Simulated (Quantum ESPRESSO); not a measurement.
# KF (Carobbiite): zone-centre phonons

Which modes does KF (Carobbiite) have at the zone centre?

Method: DFT LDA, scalar-relativistic, plane waves, PseudoDojo norm-conserving pseudopotentials, in Quantum ESPRESSO 7.5.

### 1. Starting point

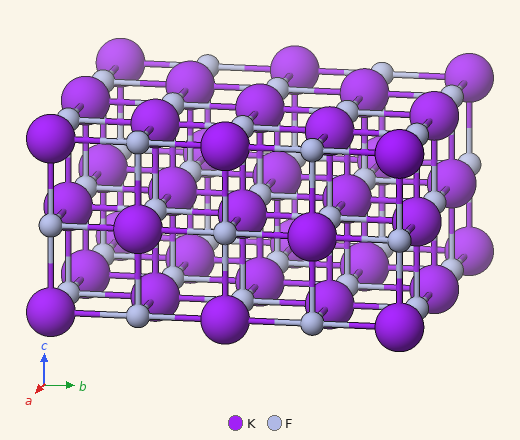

The cell as given, slightly off an axis (potassium purple, fluorine light blue). 2×2×1 cells are drawn. This picture shows the conventional cell, with its axes. Some periodic images of atoms are drawn too.

### 2. A first look

Before anything dear is run, a loose run with smearing shows whether this is a metal and how far the cell is from rest.

Input file probe.in:

```
&control
   calculation = 'scf'
   prefix = 'x'
   outdir = './tmp'
   pseudo_dir = './pseudo'
   tprnfor = .true.
   tstress = .true.
   verbosity = 'high'
/
&system
   ibrav = 0
   nat = 2
   ntyp = 2
   ecutwfc = 84.0
   occupations = 'smearing'
   smearing = 'gaussian'
   degauss = 0.01
/
&electrons
   conv_thr = 1.0d-07
   mixing_beta = 0.7
   electron_maxstep = 100
/
ATOMIC_SPECIES
 K      39.0983  K.upf
 F      18.9984  F.upf
CELL_PARAMETERS angstrom
     0.000000000    2.671850000    2.671850000
     2.671850000    0.000000000    2.671850000
     2.671850000    2.671850000    0.000000000
ATOMIC_POSITIONS crystal
 K      0.000000000   0.000000000   0.000000000
 F      0.500000000   0.500000000   0.500000000
K_POINTS automatic
 6 6 6 0 0 0
```

Run with:

```sh
OMP_NUM_THREADS=1 mpirun -n 4 pw.x -nk 4 -in probe.in > probe.out
```

The log of the run:

```text
[banners, grids, parts of the stress and lines that vanish by symmetry left out]
Program PWSCF v.7.5
     Message from routine setup:
     using ibrav=0 with symmetry is DISCOURAGED, use correct ibrav instead
[...]
kinetic-energy cutoff     =      84.0000  Ry
     charge density cutoff     =     336.0000  Ry
     scf convergence threshold =      1.0E-07
[...]
Exchange-correlation= SLA  PW   NOGX NOGC
                           (   1   4   0   0   0   0   0)
[...]
48 Sym. Ops., with inversion, found
[...]
(     0          1          0      )
                  (     0          0          1      )
[...]
( -0.0000000  1.0000000  0.0000000 )
                  ( -0.0000000  0.0000000  1.0000000 )
[...]
(     1          0         -1      )
                  (     0          0         -1      )
[...]
(  0.0000000 -1.0000000 -0.0000000 )
[...]
(    -1          1          0      )
                  (     0          1         -1      )
[...]
( -1.0000000  0.0000000 -0.0000000 )
                  ( -0.0000000  1.0000000 -0.0000000 )
[...]
number of k points=    16  Gaussian smearing, width (Ry)=  0.0100
[...]
End of self-consistent calculation
[...]
the Fermi energy is     5.4869 ev
!    total energy              =    -109.22948923 Ry
[...]
convergence has been achieved in   7 iterations
[...]
atom    1 type  1   force =    -0.00000000    0.00000000    0.00000000
     atom    2 type  2   force =    -0.00000000    0.00000000    0.00000000
[...]
Total force =     0.000000     Total SCF correction =     0.000000
[...]
total   stress  (Ry/bohr**3)                   (kbar)     P=      -35.86
[...]
XML data file, charge density, pseudopotentials, collected wavefunctions

   JOB DONE.
```

Elapsed: 20 s, on 4 MPI ranks of Intel Xeon at 2.50GHz (Skylake/Cascade Lake), shared host; 49 s of CPU time.

Numbers from this step:

* volume per atom: 19.07 Å³
* pressure: -3.586 GPa
* gap on the k-mesh: 5.820 eV

A gap of 5.8 eV opens on this mesh, so the crystal is taken as an insulator; the start stands at -3.6 GPa.

### 3. Relaxing the cell and atoms

The relaxation runs at a cutoff a fifth above that of the response, since stress converges more slowly with the basis than frequencies do. Forces and stress are brought to rest with tight thresholds.

Input file relax.in:

```
&control
   calculation = 'vc-relax'
   prefix = 'x'
   outdir = './tmp'
   pseudo_dir = './pseudo'
   tprnfor = .true.
   tstress = .true.
   forc_conv_thr = 2.0d-05
   etot_conv_thr = 1.0d-07
   nstep = 40
/
&system
   ibrav = 0
   nat = 2
   ntyp = 2
   ecutwfc = 101
   occupations = 'fixed'
   nbnd = 10
/
&electrons
   conv_thr = 1.0d-11
   mixing_beta = 0.7
   electron_maxstep = 100
/
&ions
/
&cell
   press_conv_thr = 0.2
/
ATOMIC_SPECIES
 K      39.0983  K.upf
 F      18.9984  F.upf
CELL_PARAMETERS angstrom
     0.000000000    2.671850000    2.671850000
     2.671850000    0.000000000    2.671850000
     2.671850000    2.671850000    0.000000000
ATOMIC_POSITIONS crystal
 K      0.000000000   0.000000000   0.000000000
 F      0.500000000   0.500000000   0.500000000
K_POINTS automatic
 6 6 6 0 0 0
```

Run with:

```sh
OMP_NUM_THREADS=1 mpirun -n 4 pw.x -nk 4 -in relax.in > relax.out
```

The log of the run:

```text
[banners, grids, parts of the stress and lines that vanish by symmetry left out]
[banner, memory and clock lines left out]
Program PWSCF v.7.5

[...]
kinetic-energy cutoff     =     101.0000  Ry
     charge density cutoff     =     404.0000  Ry
     scf convergence threshold =      1.0E-11
[...]
energy convergence thresh.=      1.0E-07
     force convergence thresh. =      2.0E-05
     press convergence thresh. =      2.0E-01
     Exchange-correlation= SLA  PW   NOGX NOGC
                           (   1   4   0   0   0   0   0)
[...]
48 Sym. Ops., with inversion, found
[...]
number of k points=    16
[...]
End of self-consistent calculation
[...]
highest occupied, lowest unoccupied level (ev):     1.0872    6.9077
!    total energy              =    -109.22951605 Ry
[...]
convergence has been achieved in  11 iterations
[...]
atom    1 type  1   force =     0.00000000   -0.00000000   -0.00000000
     atom    2 type  2   force =     0.00000000    0.00000000   -0.00000000
     Total force =     0.000000     Total SCF correction =     0.000000
[...]
total   stress  (Ry/bohr**3)                   (kbar)     P=      -35.72
[...]
number of bfgs steps    =   0
[...]
CELL_PARAMETERS (angstrom)
[...]
ATOMIC_POSITIONS (crystal)
K               -0.0000000000       -0.0000000000        0.0000000000
F                0.5000000000        0.5000000000        0.5000000000
[...]
New effective cutoffs (rho, wfc):  408.74  102.20
[...]
End of self-consistent calculation
[...]
highest occupied, lowest unoccupied level (ev):     1.2162    7.1303
!    total energy              =    -109.23057368 Ry
[...]
convergence has been achieved in   7 iterations
[...]
atom    1 type  1   force =     0.00000000    0.00000000    0.00000000
     atom    2 type  2   force =     0.00000000    0.00000000    0.00000000
     Total force =     0.000000     Total SCF correction =     0.000000
[...]
total   stress  (Ry/bohr**3)                   (kbar)     P=      -30.95
[...]
number of bfgs steps    =   1
[...]
WARNING: bfgs curvature condition failed, Theta= 0.935
[...]
CELL_PARAMETERS (angstrom)
[...]
ATOMIC_POSITIONS (crystal)
K               -0.0000000000       -0.0000000000        0.0000000000
F                0.5000000000        0.5000000000        0.5000000000
[...]
New effective cutoffs (rho, wfc):  416.34  104.10
[...]
End of self-consistent calculation
[...]
highest occupied, lowest unoccupied level (ev):     1.4174    7.4773
!    total energy              =    -109.23183522 Ry
[...]
convergence has been achieved in   8 iterations
[...]
atom    1 type  1   force =     0.00000000    0.00000000   -0.00000000
     atom    2 type  2   force =     0.00000000    0.00000000    0.00000000
     Total force =     0.000000     Total SCF correction =     0.000000
[...]
total   stress  (Ry/bohr**3)                   (kbar)     P=      -22.72
[...]
number of bfgs steps    =   2
[...]
CELL_PARAMETERS (angstrom)
[...]
ATOMIC_POSITIONS (crystal)
[...]
New effective cutoffs (rho, wfc):  428.13  107.04
[...]
End of self-consistent calculation
[...]
Total force =     0.000000     Total SCF correction =     0.000000
[...]
total   stress  (Ry/bohr**3)                   (kbar)     P=       -7.64
[...]
number of bfgs steps    =   3
[...]
CELL_PARAMETERS (angstrom)
[...]
ATOMIC_POSITIONS (crystal)
[...]
New effective cutoffs (rho, wfc):  434.04  108.52
[...]
End of self-consistent calculation
[...]
highest occupied, lowest unoccupied level (ev):     1.9018    8.3114
!    total energy              =    -109.23300926 Ry
[...]
convergence has been achieved in   9 iterations
[...]
atom    1 type  1   force =     0.00000000    0.00000000   -0.00000000
     atom    2 type  2   force =    -0.00000000    0.00000000    0.00000000
     Total force =     0.000000     Total SCF correction =     0.000000
[...]
total   stress  (Ry/bohr**3)                   (kbar)     P=        1.05
[...]
number of bfgs steps    =   4
[...]
CELL_PARAMETERS (angstrom)
[...]
ATOMIC_POSITIONS (crystal)
[...]
New effective cutoffs (rho, wfc):  433.33  108.34
[...]
End of self-consistent calculation
[...]
highest occupied, lowest unoccupied level (ev):     1.8820    8.2773
!    total energy              =    -109.23301120 Ry
[...]
convergence has been achieved in   8 iterations
[...]
atom    1 type  1   force =     0.00000000    0.00000000    0.00000000
     atom    2 type  2   force =    -0.00000000   -0.00000000   -0.00000000
     Total force =     0.000000     Total SCF correction =     0.000000
[...]
total   stress  (Ry/bohr**3)                   (kbar)     P=       -0.04
[...]
number of bfgs steps    =   5
[...]
small trust_radius: resetting bfgs history
[...]
CELL_PARAMETERS (angstrom)
[...]
ATOMIC_POSITIONS (crystal)
[...]
New effective cutoffs (rho, wfc):  433.34  108.35
[...]
End of self-consistent calculation
[...]
highest occupied, lowest unoccupied level (ev):     1.8821    8.2776
!    total energy              =    -109.23301120 Ry
[...]
convergence has been achieved in   3 iterations
[...]
atom    1 type  1   force =    -0.00000000   -0.00000000   -0.00000000
     atom    2 type  2   force =     0.00000000   -0.00000000    0.00000000
     Total force =     0.000000     Total SCF correction =     0.000000
[...]
total   stress  (Ry/bohr**3)                   (kbar)     P=       -0.03
[...]
bfgs converged in   7 scf cycles and   6 bfgs steps
[...]
End of BFGS Geometry Optimization
     Final enthalpy           =    -109.2330112035 Ry
     File ./tmp/x.bfgs deleted, as requested
[...]
CELL_PARAMETERS (angstrom)
[...]
ATOMIC_POSITIONS (crystal)
K               -0.0000000000       -0.0000000000        0.0000000000
F                0.5000000000        0.5000000000        0.5000000000
[...]
Final scf calculation at the relaxed structure.
[...]
kinetic-energy cutoff     =     101.0000  Ry
     charge density cutoff     =     404.0000  Ry
     scf convergence threshold =      1.0E-13
[...]
press convergence thresh. =      2.0E-01
     Exchange-correlation= SLA  PW   NOGX NOGC
                           (   1   4   0   0   0   0   0)
[...]
48 Sym. Ops., with inversion, found
[...]
number of k points=    16
[...]
End of self-consistent calculation
[...]
highest occupied, lowest unoccupied level (ev):     1.8821    8.2776
!    total energy              =    -109.23300590 Ry
[...]
convergence has been achieved in  13 iterations
[...]
atom    1 type  1   force =     0.00000000   -0.00000000    0.00000000
     atom    2 type  2   force =     0.00000000    0.00000000    0.00000000
     Total force =     0.000000     Total SCF correction =     0.000000
[...]
total   stress  (Ry/bohr**3)                   (kbar)     P=       -0.08
[...]
XML data file, charge density, pseudopotentials, collected wavefunctions
```

It took 3 min on 4 MPI ranks; 6.8 min of CPU time.

The steps of the relaxation:

| step | energy less that of the first step (eV) | largest force (eV/Å) | pressure (GPa) | volume (Å³) |
| --- | --- | --- | --- | --- |
| 1 | 0.0000 | 0.0000 | -3.57 | 38.15 |
| 2 | -0.0144 | 0.0000 | -3.09 | 37.46 |
| 3 | -0.0316 | 0.0000 | -2.27 | 36.44 |
| 4 | -0.0460 | 0.0000 | -0.76 | 34.94 |
| 5 | -0.0475 | 0.0000 | 0.11 | 34.23 |
| 6 | -0.0476 | 0.0000 | 0.00 | 34.31 |
| 7 | -0.0476 | 0.0000 | 0.00 | 34.31 |
| 8 | -0.0475 | 0.0000 | -0.01 | 34.31 |

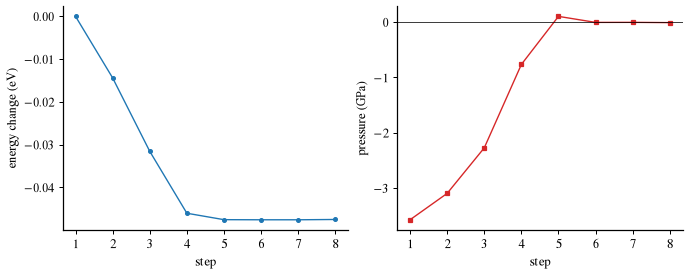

Energy and pressure along the relaxation.

| conventional cell, symmetrised | before | after | change |
| --- | --- | --- | --- |
| a (Å) | 5.344 | 5.158 | -3.5 % |
| b (Å) | 5.344 | 5.158 | -3.5 % |
| c (Å) | 5.344 | 5.158 | -3.5 % |
| volume (Å³/atom) | 19.07 | 17.16 | -10.0 % |

Final coordinates:

```
K F
1.0
     0.00000    2.57917    2.57917
     2.57917    0.00000    2.57917
     2.57917    2.57917    0.00000
K F
1 1
Direct
  0.00000 0.00000 0.00000
  0.50000 0.50000 0.50000
```

The last row of the table of steps is pw.x's closing run on a basis chosen anew for the final cell, so its energy can jump.

Read from the output:

| Item | Value |
| --- | --- |
| volume per atom | 17.16 Å³ |
| pressure | -0.008 GPa |
| gap on the k-mesh | 6.395 eV |

The volume changes by -10.0 % from the cell with which this run began.

### 4. Self-consistent run for the response

The response is built on this ground state, so it is converged far tighter than an energy would need. With a gap, occupations are fixed, which also allows the response to an electric field.

Input file scf.in:

```
&control
   calculation = 'scf'
   prefix = 'x'
   outdir = './tmp'
   pseudo_dir = './pseudo'
   tprnfor = .true.
   tstress = .true.
/
&system
   ibrav = 0
   nat = 2
   ntyp = 2
   ecutwfc = 84.0
   occupations = 'fixed'
   nbnd = 10
/
&electrons
   conv_thr = 1.0d-12
   mixing_beta = 0.7
   electron_maxstep = 100
/
ATOMIC_SPECIES
 K      39.0983  K.upf
 F      18.9984  F.upf
CELL_PARAMETERS angstrom
     0.000000000    2.579171344    2.579171344
     2.579171344    0.000000000    2.579171344
     2.579171344    2.579171344    0.000000000
ATOMIC_POSITIONS crystal
 K      0.000000000   0.000000000   0.000000000
 F      0.500000000   0.500000000   0.500000000
K_POINTS automatic
 6 6 6 0 0 0
```

Run with:

```sh
OMP_NUM_THREADS=1 mpirun -n 4 pw.x -nk 4 -in scf.in > scf.out
```

The log of the run:

```text
[banners, grids, parts of the stress and lines that vanish by symmetry left out]
[banner, memory and clock lines left out]
Program PWSCF v.7.5

[...]
kinetic-energy cutoff     =      84.0000  Ry
     charge density cutoff     =     336.0000  Ry
     scf convergence threshold =      1.0E-12
[...]
Exchange-correlation= SLA  PW   NOGX NOGC
                           (   1   4   0   0   0   0   0)
[...]
48 Sym. Ops., with inversion, found
[...]
number of k points=    16
[...]
End of self-consistent calculation
[...]
highest occupied, lowest unoccupied level (ev):     1.8821    8.2776
!    total energy              =    -109.23297921 Ry
[...]
convergence has been achieved in  11 iterations
[...]
atom    1 type  1   force =     0.00000000   -0.00000000   -0.00000000
     atom    2 type  2   force =     0.00000000    0.00000000    0.00000000
     Total force =     0.000000     Total SCF correction =     0.000000
[...]
total   stress  (Ry/bohr**3)                   (kbar)     P=       -0.11
[...]
XML data file, charge density, pseudopotentials, collected wavefunctions
```

It took 22 s on 4 MPI ranks; 58 s of CPU time.

Read from the output:

- pressure: -0.01100 GPa

The cell stands at -0.011 GPa, close enough for phonons.

(Continued in part 2 of 2.)

[Host names and launcher messages were left out of these logs when they were recorded.]

[Logs are printed without paths, hosts, clocks, repeated set-up lines and the standing remarks that a program may print on its own settings, such as how far it seeks lower states.]

[Hosts, paths, dates, database ids (printed as entryN), source tags and the programs' standing remarks are cut or masked in the printed files.]
